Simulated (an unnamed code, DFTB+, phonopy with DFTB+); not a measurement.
# Sr2H3I (P-3m1): cheap methods against DFT phonons, part 2 of 4

What does a cheap method lose on the vibrations of Sr2H3I (P-3m1)?

unnamed code; DFT PBEsol, scalar-relativistic, plane waves, PAW (first level; the others are named where they enter).

So far. Step 2 (A probe with smearing): A gap of 1.9 eV opens on this mesh, so the crystal is taken as an insulator; the start stands at -1.7 GPa. Step 4 (Tight relaxation): The pressure is down to 0.005 GPa, small enough for phonons.

## (5) Reference phonons by linear response

Linear response needs no supercell and no finite shift, so it serves as the reference. The response to a field is asked too, for the Born charges and infrared strengths. Its interpolated bands hold the LO-TO term, so only solved modes are compared with the displaced cells.

Input file input.yaml:

```yaml
crystal:
  lattice:
    - [4.1741098533, -2.8e-09, 0.0]
    - [-2.0870549242, 3.6148851726, 0.0]
    - [0.0, 0.0, 7.522932956]
  atoms:
    - { symbol: Sr, position: [0.6666666667, 0.3333333333, 0.6800831794] }
    - { symbol: Sr, position: [0.3333333333, 0.6666666667, 0.3199168206] }
    - { symbol: H, position: [0.0, 0.0, 0.5] }
    - { symbol: H, position: [0.6666666667, 0.3333333333, 0.3558027456] }
    - { symbol: H, position: [0.3333333333, 0.6666666667, 0.6441972544] }
    - { symbol: I, position: [0.0, 0.0, 0.0] }
kpoints:
  mp_grid: { grid: [6, 6, 4] }
hamiltonian:
  xc: pbesol
scf:
  occupations: { method: fixed }
output:
  eigenvalues: true
phonons:
  method: dfpt
  dielectric: true
  rigid_motions: translations
  qmesh: [2, 2, 2]
  temperatures: { t_max: 1000, t_step: 50 }
  qpath:
    path:
      - [[0.0, 0.0, 0.0], [0.5, 0.0, 0.0], [0.33333333, 0.33333333, 0.0], [0.0, 0.0, 0.0], [0.0, 0.0, 0.5], [0.5, 0.0, 0.5], [0.33333333, 0.33333333, 0.5], [0.0, 0.0, 0.5]]
      - [[0.5, 0.0, 0.5], [0.5, 0.0, 0.0]]
      - [[0.33333333, 0.33333333, 0.5], [0.33333333, 0.33333333, 0.0]]
    npoints: 12
```

Run with:

```sh
> dft run input.yaml --threads 2 --pin off --max-ram 5120MiB --backend cpu --events-out ev --progress --plain --runs-dir out
```

Numbers of over 12 decimals in the logs are rounded to 6 here.

The log of the run:

```text
Warning: phonons: the dynamical matrix that this run interpolates holds no multipole term above the dipole-dipole one, and a site of this crystal is no centre of inversion, so its interpolated transverse optical and acoustic branches and sound speeds can stay off near Gamma, and the density of states and the thermodynamics with them. What a run solves at a wave vector of phonons.qpoints, Gamma apart, where the deck admits one, is free of this, and under fd what a larger phonons.supercell samples
[...]
Crystal: 6 atoms, lattice volume = 113.513 Å³
Basis set: ecut = 420 eV, 2215 PW (Γ), exchange–correlation on 60×60×108 points (8 copies of the dense FFT grid, shifted against one another)
Bands: 26, of which v1, the nominal top of the filled ones, is band 20 counted from 1 (19 counted from 0)
Symmetry: 12 space group operations
k-points: 47 of 144 (irreducible under 2 space group operations, time reversal used)
[...]
SCF iter   1: F=—  HF=-14469.034194 eV  |F-HF|=—  |Δ(HF+E_count)|=         —  Δρ=5.95e-3  dr2=3.63e-2  ethr=1.77e-3  ⟨swp⟩=6.5  Hψ=5714  notcnv=0  defer=160
[...]
SCF iter   8: F=-14469.024806 eV  HF=-14469.024806 eV  |F-HF|=3.64e-12  |Δ(HF+E_count)|=  1.56e-10  Δρ=1.19e-7  dr2=1.89e-11  ethr=1.00e-12  ⟨swp⟩=19.7  Hψ=11227  notcnv=0
SCF 1 converged in 8 iterations: F = -14469.024806 eV  dr2 = 1.89e-11
[...]
DFPT response loops at Γ: preconditioner auto → Resta (q_TF=auto, 2.293 Å⁻¹)  ε∞=5.6 (no band partly filled); β = 1.00, the filter's whole step (`scf.mixing.beta` (0.50) is not read by the response loops at its default; to damp them type it under 1.00, their step now; it binds the ground state too); Broyden in place of MSR1
── the response to a field inside a basis, on 8×8×4 k-points: an SCF that follows is theirs, and a resumed run solves both again ──
Bands: 21, of which v1, the nominal top of the filled ones, is band 20 counted from 1 (19 counted from 0)
k-points: 72 of 256 (irreducible under 4 space group operations)
[...]
Eigensolver: Dense (72 Hₖ)
SCF iter   1: F=—  HF=-14469.019161 eV  |F-HF|=—  |Δ(HF+E_count)|=         —  Δρ=1.27e-4  dr2=4.57e-6  ethr=1.00e-1
[...]
SCF iter   3: F=-14469.019168 eV  HF=-14469.019168 eV  |F-HF|=5.92e-9  |Δ(HF+E_count)|=   2.10e-6  Δρ=3.80e-6  dr2=1.13e-8  ethr=3.43e-9
SCF 1 converged in 3 iterations: F = -14469.019168 eV  dr2 = 1.13e-8
[...]
WARN: field response: ε∞ stands inside a basis, on 8×8×4 points; the force constants stand on the 6×6×4 k-mesh, whose period is 11.50 times the interband length at k = (0.0000, 0.0000, -0.5000), direct gap 2.506 eV, under 14: take them and everything formed from them as unconverged, and compare with a denser kpoints.mp_grid
NSCF: frozen V_eff on 24 k-points
[...]
DFPT response loops at q = (0, 0, -0.5) (fractional): preconditioner auto → Resta (q_TF=auto, 2.293 Å⁻¹)  ε∞=5.6 (no band partly filled); β = 1.00, the filter's whole step (`scf.mixing.beta` (0.50) is not read by the response loops at its default; to damp them type it under 1.00, their step now; it binds the ground state too); Broyden in place of MSR1
[...]
SCF converged after 8 iterations
Free energy (F): -14469.024806 eV
[...]
Internal energy: -14469.024806 eV  (E = F + TS)
E sigma→0 (E₀):  -14469.024806 eV
Fermi energy:    7.750495 eV
[...]
--- Band table (eV; the first three rows and the last of 47) ---
  k-point 0: bands = [... 16 lower, 5.2123, 5.2123, 5.2170, 7.6365, 10.3715, 10.5087, 10.5087, 10.6012, ... 2 higher]
  k-point 1: bands = [... 16 lower, 5.0291, 5.2030, 5.2030, 7.6882, 10.3627, 10.3627, 10.3722, 10.8611, ... 2 higher]
  k-point 2: bands = [... 16 lower, 4.6119, 5.1938, 5.1938, 7.7505, 10.2566, 10.2666, 10.2666, 11.2125, ... 2 higher]
  k-point 46: bands = [... 16 lower, 4.1397, 4.6284, 5.0349, 5.1623, 10.1938, 10.4976, 10.7906, 11.6134, ... 2 higher]
--- Phonons (Γ-DFPT): 8 representative perturbations + reference, on 47 of 144 k-points (Σ response iterations 25) ---
  k mesh reduced under 2 symmetry operations, with k and −k counted as one. Each operation leaves every solved perturbation unchanged. A smaller set is not considered because the run solves the response to a homogeneous field
  ASR residual: 1.489e-4 → 0.000e0 eV/Å²; symmetrization residual: 7.345e-7 eV/Å²
  ASR residual per site (eV/Å²): 1.49e-4 1.49e-4 6.49e-5 2.69e-5 2.69e-5 9.00e-5
  Γ frequencies (cm⁻¹): 0.00 0.00 0.00 76.37 76.37 96.46 96.46 107.19 167.97 490.30 490.30 634.13 792.34 794.93 919.81 919.81 953.16 953.16
  ε∞ (high-frequency dielectric tensor):
        4.962611     0.000000     0.000000
        0.000000     4.962611    -0.000000
        0.000000    -0.000000     4.672469
  ε⁰ (static dielectric tensor: ions relaxed, cell fixed):
       12.504222    -0.000000     0.000000
       -0.000000    12.504222     0.000000
        0.000000     0.000000     8.903686
  ε⁰ − ε∞ (ionic part):
        7.541611    -0.000000     0.000000
       -0.000000     7.541611     0.000000
        0.000000     0.000000     4.231217
  softest optical mode at Γ: 76.37 cm⁻¹; the repairs (sum rule, projections) moved no ω² at Γ by more than (4.59 cm⁻¹)²
  Born effective charges Z* (e; rows j = field, columns β = displacement):
    site 0:
         2.23879    0.00000    0.00000
         0.00000    2.23879   -0.00000
         0.00000   -0.00000    2.14447
    site 1:
         2.23879    0.00000    0.00000
         0.00000    2.23879   -0.00000
         0.00000   -0.00000    2.14447
    site 2:
        -1.26271   -0.00000   -0.00000
        -0.00000   -1.26271    0.00000
        -0.00000    0.00000   -0.97078
    site 3:
        -1.07790   -0.00000   -0.00000
        -0.00000   -1.07790    0.00000
        -0.00000    0.00000   -0.95859
    site 4:
        -1.07790   -0.00000   -0.00000
        -0.00000   -1.07790    0.00000
        -0.00000    0.00000   -0.95859
    site 5:
        -1.05906   -0.00000   -0.00000
        -0.00000   -1.05906    0.00000
        -0.00000    0.00000   -1.40099
  Z* charge neutrality: 1.629e-3 e pre-enforcement
  solved inside a basis spanned on kpoints, on 8×8×4 k-points, its susceptibility summed on 14×14×6: ε∞ is read to err by 1.3e-2, Z* by 1.8e-2 e (field_mesh: kpoints solves on kpoints); Z* is corrected for what the basis lacks
  optical modes at Γ without the LO–TO term, one row a degenerate level:
      ω (cm⁻¹)  modes    IR ((D/Å)²/amu)
         76.37      2             0.9336
         96.46      2             0.0000
        107.19      1             1.2265
        167.97      1             0.0000
        490.30      2           143.8469
        634.13      1            16.3584
        792.34      1            48.8259
        794.93      1             0.0000
        919.81      2             0.0000
        953.16      2            40.2625
  optical modes at Γ + LO–TO along q̂ = [1.0000, 0.0000, 0.0000]:
      ω (cm⁻¹)  modes    IR ((D/Å)²/amu)
         76.37      1             0.4668
         81.35      1             0.0921
         96.46      2             0.0000
[...]
optical modes at Γ + LO–TO along q̂ = [0.0000, 1.0000, 0.0000]:
      ω (cm⁻¹)  modes    IR ((D/Å)²/amu)
[...]
953.16      1            20.1312
       1012.68      1            43.9402
  optical modes at Γ + LO–TO along q̂ = [0.0000, 0.0000, 1.0000]:
      ω (cm⁻¹)  modes    IR ((D/Å)²/amu)
         76.37      2             0.9336
         96.46      2             0.0000
        121.66      1             0.5512
        167.97      1             0.0000
        490.30      2           143.8469
        659.48      1             3.7399
        794.93      1             0.0000
        919.81      2             0.0000
        926.69      1            62.1197
        953.16      2            40.2625
--- Phonons (arbitrary-q DFPT): 4 irreducible q on the 2×2×2 mesh ---
  q = [0.0000, 0.0000, 0.0000] (star 1, of the zone-centre solve; hermiticity 2.31e-7, symmetrization 2.53e-8): -0.00 -0.00 0.00 76.37 76.37 96.46 96.46 107.19 167.97 490.30 490.30 634.13 792.34 794.93 919.81 919.81 953.16 953.16
  q = [0.0000, 0.0000, -0.5000] (star 1, 8 solved perturbations in 284 linear systems a pass and spin channel, the states on 47 of 144 k-point pairs; hermiticity 2.96e-7, symmetrization 1.48e-7): 47.10 47.10 50.77 50.77 78.00 82.34 101.93 101.93 173.85 491.50 491.50 661.31 794.77 917.30 917.30 927.61 954.56 954.56
  q = [0.0000, -0.5000, 0.0000] (star 3, 12 solved perturbations on 47 of 144 k-point pairs; hermiticity 6.96e-7, symmetrization 1.81e-8): 61.56 74.27 77.99 85.20 101.46 104.60 109.96 130.09 168.63 496.44 531.85 597.99 778.16 818.80 910.58 945.14 985.81 990.56
[...]
sum rule: each row above includes the acoustic sum rule's correction from the zone centre's row sums; it moved no ω² by more than (4.19 cm⁻¹)²
  mesh force constants: q→R imaginary residual 9.89e-18; ASR residual 1.489e-4 → 0.000e0 eV/Å²; symmetrization residual 4.441e-15 eV/Å²
  interpolated dispersion: 112 rows × 18 modes
  density of states and harmonic sums: on the 18×18×8 q-mesh, interpolated from the force constants of a 2×2×2 supercell (with the dipole–dipole term)
  largest difference from the sums on the solved wave vectors: F 8.23e-2 eV, S 1.15e-4 and C_V 3.16e-5 eV/K
  zero-point energy: 0.493583 eV/cell   skipped modes (ω ≤ 0): 3   left out of the sums: 6.43e-5 of the cell's modes: C_V's classical limit lies that fraction below 3 k_B per atom; for a crystal, a wire or a layer, F and S can be off by more, and a phonons.interpolated_qmesh denser along its periods is the remedy for the sampling
```

Wall time 4.6 min (2 threads of AMD EPYC 7R43, shared host); peak memory 0.97 GiB; 9 min of CPU time.

Worked out from the results:

```
sum-rule residual before enforcement                         : 1.49e-4 eV/Å²
miss of the charge sum rule                                  : 0.001629 e
estimated error of the dielectric tensor                     : 0.01326
estimated error of the Born charges                          : 0.01795 e
lowest frequency on the path                                 : 0 cm⁻¹
share of modes beyond 3i cm⁻¹ on the dense interpolated mesh : 0
mean frequency                                               : 442.4 cm⁻¹
Debye temperature (second moment)                            : 1070 K
logarithmic mean frequency                                   : 263.7 cm⁻¹
highest optical zone-centre mode (no LO-TO term)             : 953.2 cm⁻¹
lowest optical zone-centre mode                              : 76.37 cm⁻¹
mean high-frequency dielectric constant                      : 4.866
largest Born charge in size (third of the trace)             : 2.207 e
mean static dielectric constant                              : 11.30
```

Frequencies (cm⁻¹) at each irreducible wavevector; negative means imaginary. Frequencies by wavevector:

| q (fractions) | star | mode 1 | mode 2 | mode 3 | mode 4 | mode 16 | mode 17 | mode 18 |
| --- | --- | --- | --- | --- | --- | --- | --- | --- |
| 0 0 0 | 1 | 0 | 0 | 0 | 76.37 | 919.8 | 953.2 | 953.2 |
| 0 0 -0.5 | 1 | 47.1 | 47.1 | 50.77 | 50.77 | 927.6 | 954.6 | 954.6 |
| 0 -0.5 0 | 3 | 61.56 | 74.27 | 77.99 | 85.2 | 945.1 | 985.8 | 990.6 |
| 0 -0.5 -0.5 | 3 | 58.95 | 66.18 | 80.71 | 90.09 | 945.6 | 980.8 | 995.3 |

No LO-TO term; unit eigenvectors of the mass-weighted matrix. Modes at Γ, with each element's share of the kinetic energy:

| mode | frequency (cm⁻¹) | Sr % | H % | I % |
| --- | --- | --- | --- | --- |
| 1 | 0.0 | 57 | 1 | 42 |
| 2 | 0.0 | 57 | 1 | 42 |
| 3 | 0.0 | 57 | 1 | 42 |
| 4 | 76.4 | 41 | 1 | 58 |
| 5 | 76.4 | 41 | 1 | 58 |
| 6 | 96.5 | 100 | 0 | 0 |
| 7 | 96.5 | 100 | 0 | 0 |
| 8 | 107.2 | 41 | 0 | 58 |
| 9 | 168.0 | 100 | 0 | 0 |
| 10 | 490.3 | 1 | 99 | 0 |
| 11 | 490.3 | 1 | 99 | 0 |
| 12 | 634.1 | 0 | 100 | 0 |
| 13 | 792.3 | 1 | 99 | 0 |
| 14 | 794.9 | 0 | 100 | 0 |
| 15 | 919.8 | 0 | 100 | 0 |
| 16 | 919.8 | 0 | 100 | 0 |
| 17 | 953.2 | 0 | 100 | 0 |
| 18 | 953.2 | 0 | 100 | 0 |

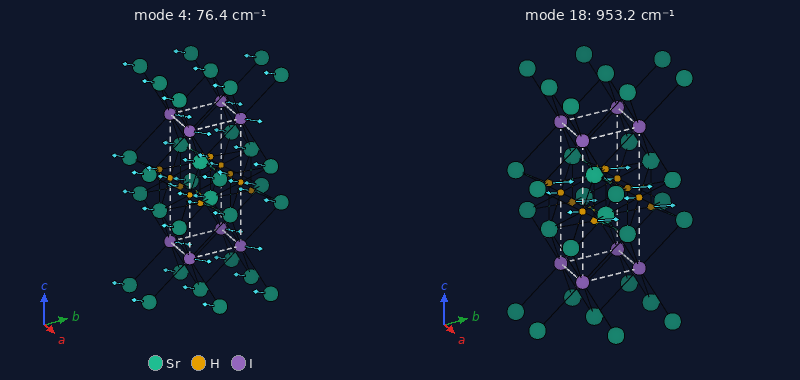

Displacement patterns of modes 4 and 18 at Γ; arrows are exaggerated. Some periodic images of atoms are drawn too.

Transverse modes. Infrared lines, with heights relative to the strongest:

| position (cm⁻¹) | label | IR intensity ((D/Å)²/amu), degenerate modes summed, relative |
| --- | --- | --- |
| 76 | Eu | 0.6 |
| 96 | Eg | 0.0 |
| 107 | A2u | 0.9 |
| 168 | A1g | 0.0 |
| 490 | Eu | 100 |
| 634 | A2u | 11 |
| 792 | A2u | 34 |
| 795 | A1g | 0.0 |
| 920 | Eg | 0.0 |
| 953 | Eu | 28 |

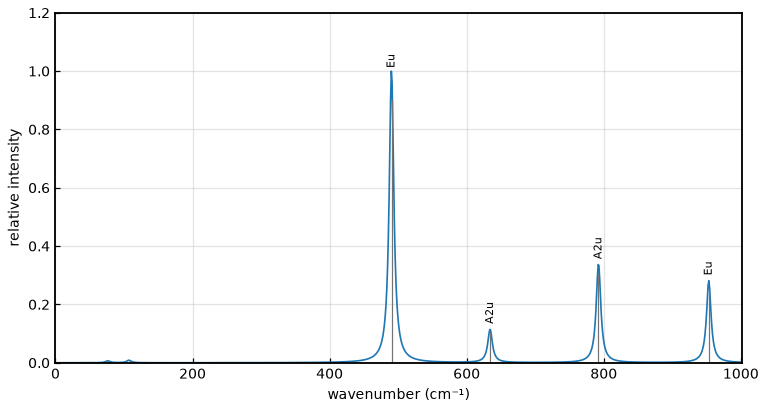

The infrared spectrum, broadened with Lorentzians of width 8 cm⁻¹; bars mark the lines.

The lowest mode on the 2×2×2 mesh, acoustic ones at Γ apart, lies at 47 cm⁻¹.

## (6) Relaxing the atoms, DFTB+ GFN1-xTB

The cell is kept, and the atoms are brought to rest at this level, so that the force constants belong to its own geometry. Extended tight binding keeps a minimal basis and fitted matrix elements, to save cost against DFT; its parameters were fitted to molecules.

This step: GFN1-xTB tight binding, periodic (DFTB+ 25.1).

Input file relax.py:

```python
import os
import numpy as np
from ase.io import read, write
from ase.units import Rydberg
from ase.calculators.dftb import Dftb
from ase.constraints import FixSymmetry
from ase.optimize import BFGS

def calculator(label):
    return Dftb(label=label, directory=label, kpts={'size': (6, 6, 4), 'gamma': True}, Hamiltonian_='xTB', Hamiltonian_Method='GFN1-xTB', Hamiltonian_SCCTolerance=1e-8, Hamiltonian_MaxSCCIterations=200, Hamiltonian_Filling='Fermi { Temperature [K] = 300 }', Hamiltonian_Mixer='Broyden { MixingParameter = 0.1 }')

atoms = read('POSCAR')
atoms.set_constraint(FixSymmetry(atoms))
atoms.calc = calculator('relax')
opt = BFGS(atoms, trajectory='relax.traj')
if not opt.run(fmax=0.002, steps=60):
    raise RuntimeError('relaxation not converged')
print('cell', atoms.cell.cellpar().round(4), 'volume per atom', round(atoms.get_volume() / len(atoms), 4))
atoms.set_constraint()
if not os.environ.get('OMPI_COMM_WORLD_RANK', '0').strip('0'):
    write('POSCAR_relaxed', atoms, format='vasp', direct=True, parallel=False)
```

Input file POSCAR:

```
Sr H  I 
 1.0000000000000000
     4.1741098533476517   -0.0000000028140691   -0.0000000000000000
    -2.0870549242367704    3.6148851725930387   -0.0000000000000000
    -0.0000000000000000   -0.0000000000000000    7.5229329559584484
 Sr  H   I  
   2   3   1
Direct
  0.6666666666666666  0.3333333333333333  0.6800831794119524
  0.3333333333333333  0.6666666666666666  0.3199168205880474
 -0.0000000000000000  0.0000000000000000  0.5000000000000000
  0.6666666666666666  0.3333333333333333  0.3558027456353153
  0.3333333333333333  0.6666666666666666  0.6441972543646848
 -0.0000000000000000 -0.0000000000000000  0.0000000000000000
```

Run with:

```sh
> OMP_NUM_THREADS=2 python relax.py
```

The log of the run:

```text
[clock times left out]
Step          Energy          fmax
BFGS:    0     -188.035635        0.300878
BFGS:    1     -188.038380        0.285506
BFGS:    2     -188.060101        0.038187
BFGS:    3     -188.060386        0.004759
BFGS:    4     -188.060389        0.003666
BFGS:    5     -188.060390        0.002901
BFGS:    6     -188.060391        0.000504
cell [  4.1741   4.1741   7.5229  90.      90.     120.    ] volume per atom 18.9188
```

Step by step:

| step | energy less that of the first step (eV) | largest force (eV/Å) |
| --- | --- | --- |
| 1 | 0.0000 | 0.3009 |
| 2 | -0.0027 | 0.2855 |
| 3 | -0.0245 | 0.0382 |
| 4 | -0.0248 | 0.0048 |
| 5 | -0.0248 | 0.0037 |
| 6 | -0.0248 | 0.0029 |
| 7 | -0.0248 | 0.0005 |

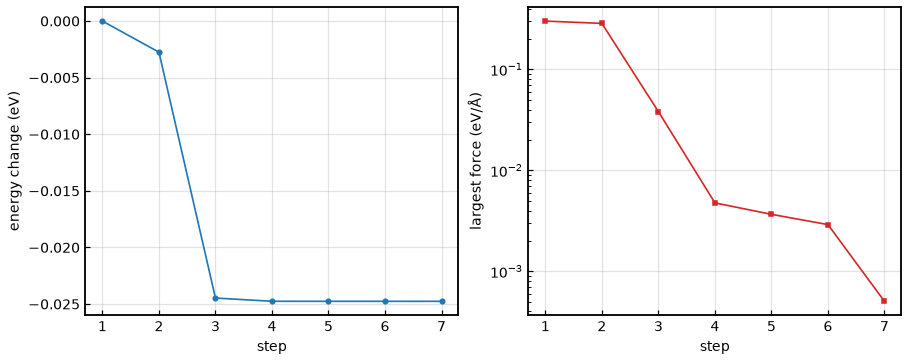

Energy and largest force along the relaxation.

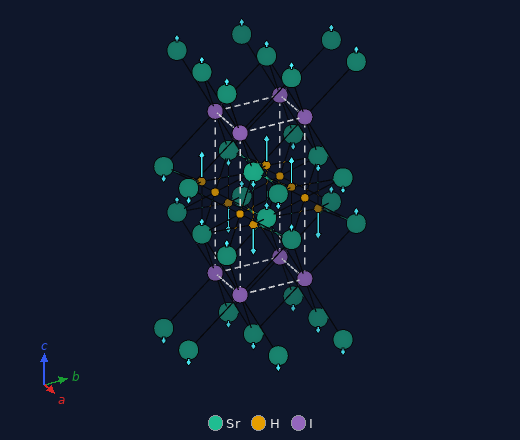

Displacements in the relaxation, exaggerated; the longest in the cell stands for 0.07 Å. Some periodic images of atoms are drawn too.

The atoms that moved most (Å):

| atom | dx | dy | dz | length |
| --- | --- | --- | --- | --- |
| H4 | 0.000 | 0.000 | -0.073 | 0.073 |
| H5 | 0.000 | 0.000 | 0.073 | 0.073 |
| Sr2 | 0.000 | 0.000 | 0.022 | 0.022 |
| Sr1 | 0.000 | 0.000 | -0.022 | 0.022 |

The relaxed structure:

```
Sr H I
1.0
     4.17411    0.00000    0.00000
    -2.08705    3.61489    0.00000
     0.00000    0.00000    7.52293
Sr H I
2 3 1
Direct
  0.66667 0.33333 0.67719
  0.33333 0.66667 0.32281
  0.00000 0.00000 0.50000
  0.66667 0.33333 0.34607
  0.33333 0.66667 0.65393
  0.00000 0.00000 0.00000
```

The free energy falls by 4.1 meV an atom, and the optimiser's largest gradient ends at 5.0e-4 eV/Å.

## (7) Forces on displaced supercells, DFTB+ GFN1-xTB

Moving one atom of a 2×2×2 supercell by 0.02 Å and reading all forces gives a row of force constants; symmetry keeps the number of cells small.

Input file forces.py:

```python
import os
import numpy as np
from ase.io import read, write
from ase.units import Rydberg
from ase.calculators.dftb import Dftb
from glob import glob

def calculator(label):
    return Dftb(label=label, directory=label, kpts={'size': (3, 3, 2), 'gamma': True}, Hamiltonian_='xTB', Hamiltonian_Method='GFN1-xTB', Hamiltonian_SCCTolerance=1e-8, Hamiltonian_MaxSCCIterations=200, Hamiltonian_Filling='Fermi { Temperature [K] = 300 }', Hamiltonian_Mixer='Broyden { MixingParameter = 0.1 }')

forces = []
for name in sorted(glob('POSCAR-*')):
    atoms = read(name, format='vasp')
    atoms.calc = calculator(name.replace('POSCAR', 'disp'))
    forces.append(atoms.get_forces())
    print(name, 'energy', round(atoms.get_potential_energy(), 6), 'eV  largest force', round(float(abs(forces[-1]).max()), 5), 'eV/A', flush=True)
np.save('forces.npy', np.array(forces))
```

Input file POSCAR:

```
Sr H  I 
 1.0000000000000000
     4.1741098933095948    0.0000000000000000    0.0000000000000000
    -2.0870549216547971    3.6148852202278183    0.0000000000000000
     0.0000000000000000    0.0000000000000000    7.5229329999999992
 Sr  H   I  
   2   3   1
Direct
  0.6666666666666666  0.3333333333333333  0.6771852000000000
  0.3333333333333333  0.6666666666666666  0.3228148000000000
  0.0000000000000000  0.0000000000000000  0.5000000000000000
  0.6666666666666666  0.3333333333333333  0.3460717000000000
  0.3333333333333333  0.6666666666666666  0.6539283000000001
  0.0000000000000000  0.0000000000000000  0.0000000000000000
```

Input file displace.py:

```python
import phonopy
from phonopy.interface.calculator import read_crystal_structure, write_supercells_with_displacements
cell, info = read_crystal_structure('POSCAR', interface_mode='vasp')
ph = phonopy.Phonopy(cell, supercell_matrix=[2, 2, 2], primitive_matrix='P')
ph.generate_displacements(distance=0.02)
write_supercells_with_displacements('vasp', ph.supercell, ph.supercells_with_displacements)
ph.save('phonopy_disp.yaml')
print(len(ph.supercells_with_displacements), 'displaced supercells of', len(ph.supercell), 'atoms')
```

Run with:

```sh
> python displace.py
> OMP_NUM_THREADS=2 python forces.py
```

The log of the run:

```text
POSCAR-001 energy -1504.481681 eV  largest force 0.11221 eV/A
POSCAR-002 energy -1504.481678 eV  largest force 0.11367 eV/A
POSCAR-003 energy -1504.482985 eV  largest force 0.02714 eV/A
POSCAR-004 energy -1504.482241 eV  largest force 0.09111 eV/A
POSCAR-005 energy -1504.4822 eV  largest force 0.09268 eV/A
POSCAR-006 energy -1504.482383 eV  largest force 0.06892 eV/A
```

The largest force components lie between 0.027 and 0.11 eV/Å.

(Continued in part 3 of 4.)

[Host names and launcher messages were left out of these logs when they were recorded.]

[Logs are printed without paths, hosts, clocks, repeated set-up lines and the standing remarks that a program may print on its own settings, such as how far it seeks lower states.]

[Hosts, paths, dates, database ids (printed as entryN), source tags and the programs' standing remarks are cut or masked in the printed files.]
